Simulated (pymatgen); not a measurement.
# MnO: X-ray and neutron lines compared

MnO (space group Pmmn, No. 59), a = 3.155 Å, b = 4.397 Å and c = 3.097 Å (computed by DFT). The two patterns below are simulations from the same structure, for Cu Kα₁ radiation (1.5406 Å) and neutrons of 1.622 Å (without magnetic scattering). The axis Q = 4π sin θ/λ doesn’t depend on the wavelength, so lines of the same planes stand at the same place.

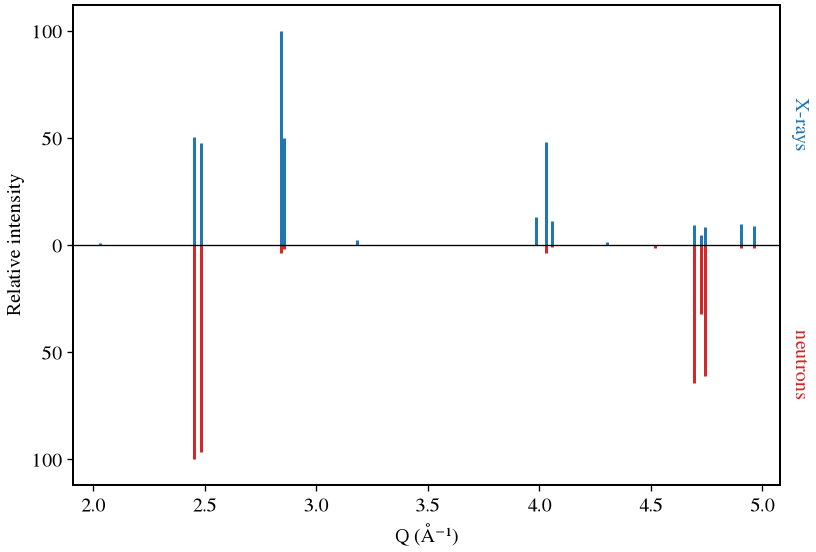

In the range that both cover, (101) (d = 2.210 Å) is the strongest line with X-rays and (110) (d = 2.563 Å) with neutrons. (211) goes from 9 % with X-rays to 64 % with neutrons. (101) goes from 100 % with X-rays to 4 % with neutrons. X-rays scatter from electrons, so Mn with 25 of them outweighs O with 8, and the atoms' scattering falls off towards high Q. Neutrons scatter from nuclei, without such a fall-off, and with scattering lengths that have nothing to do with the number of electrons: −3.7 fm for Mn and 5.8 fm for O. The negative sign of Mn means a phase opposite to that of the other nuclei. The X-ray pattern was computed with B factors of 1.6 to 1.8 Å², the neutron pattern with the atoms at rest. Both patterns are scaled to their strongest line in the range shown; lines under about 1 % are missing. Whether MnO takes this structure at room conditions isn't tested here.

What the underlying runs cost (pymatgen, MnO), all on 1 thread of Arm Neoverse V1, shared host:

| run | wall time |
| --- | --- |
| X-ray powder pattern | 1.5 s |
| neutron powder pattern | 1.5 s |
